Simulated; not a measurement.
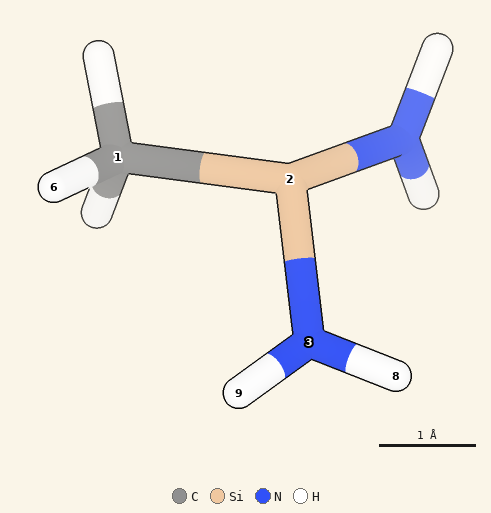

Figure 1. The input geometry (stick view, seen at a tilt; atoms are numbered from 1 in the order of the input).

Single-point calculation of CH7N2Si

- system: CH7N2Si, multiplicity 2, SMILES C[Si](N)N
- method: UKS BHLYP-D4/def2-TZVPP

The geometry comes from this level: PBE0-D4/def2-TZVP.

## The input
```yaml
crystal:
  periodic: [false, false, false]
  atoms:
    - {symbol: C, position_ang: [-0.710364, 1.378760, -0.267493]}
    - {symbol: Si, position_ang: [0.622290, 0.117127, 0.146768]}
    - {symbol: N, position_ang: [-0.026103, -0.840097, 1.428039]}
    - {symbol: N, position_ang: [1.024883, -1.009367, -1.082584]}
    - {symbol: H, position_ang: [-0.401198, 2.000570, -1.109847]}
    - {symbol: H, position_ang: [-0.908739, 2.038722, 0.581045]}
    - {symbol: H, position_ang: [-1.639957, 0.866570, -0.537710]}
    - {symbol: H, position_ang: [0.528092, -1.591426, 1.808374]}
    - {symbol: H, position_ang: [-0.576326, -0.399603, 2.148456]}
    - {symbol: H, position_ang: [0.441288, -1.800986, -1.304630]}
    - {symbol: H, position_ang: [1.711435, -0.817070, -1.789818]}
basis:
  gaussian: {orbitals: def2-TZVPP}
magnetization: {spin_polarized: true, initial_magnetization: 1}
hamiltonian: {xc: {name: BHLYP}, dispersion: d4}
output: {orbitals: {seedname: orbitals}}
```

## Output
```
Functional definition: BHLYP
  name "BHLYP"
  cite "Becke, J. Chem. Phys. 98, 1372 (1993) doi:10.1063/1.464304"
  cite "Becke, Phys. Rev. A 38, 3098 (1988) doi:10.1103/PhysRevA.38.3098"
  cite "Lee, Yang & Parr, Phys. Rev. B 37, 785 (1988) doi:10.1103/PhysRevB.37.785"
  parameter a = 0.5
  exchange = (1 - a)*b88_x + a*exact_x
  correlation = lyp_c
1282 factors; their error is unknown
mean field evaluation 1: about -11997.6316 eV, gradient 5.4e1 eV
mean field evaluation 2: about -11996.6219 eV, gradient 5.4e1 eV
mean field evaluation 4: about -12008.9979 eV, gradient 2.1e0 eV
mean field evaluation 8: about -12009.0220 eV, gradient 1.3e-1 eV
mean field evaluation 16: about -12009.0889 eV, gradient 6.4e-4 eV
mean field -12009.08890149 eV, -441.3258770769 hartree, gradient 5.5e-5 eV, S^2 0.752903; 0 other end points of the search recorded, 0 dependent functions left out
reference -12009.08908032 eV, -441.3258836487 hartree; 21, 20 occupied and 212, 213 virtual orbitals, 1282 factors
Total energy: -12009.34289627 eV, -441.3352112128 hartree
```

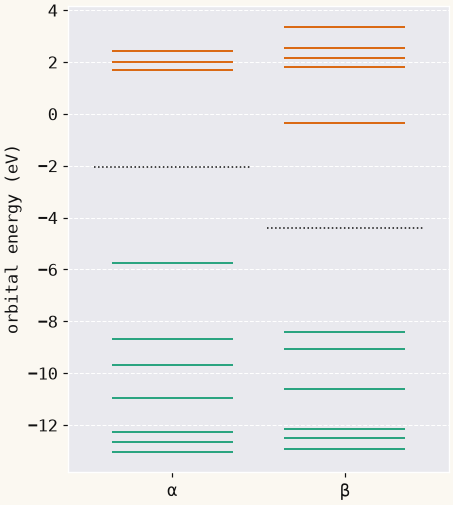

Figure 2. Orbital energies near the frontier for α and β spins; the dotted line parts filled from empty levels, and levels within 0.02 eV of each other stand side by side. α: highest filled −5.76 eV, lowest empty 1.70 eV, 7.46 eV apart; β: highest filled −8.43 eV, lowest empty −0.37 eV, 8.06 eV apart.

## Results in brief

- outcome: converged
- total energy: −12009.3429 eV
- mean-field energy: −12009.0891 eV
- dispersion energy: −0.2538 eV
- ⟨S²⟩: 0.753
- SCF solution under orbital rotations: stable
- HOMO (either spin): −5.76 eV
- LUMO (either spin): −0.37 eV
- hardware: 4 CPU threads, shared host
- wall time: 6.5 s (CPU time 22 s)
- peak memory: 0.71 GiB
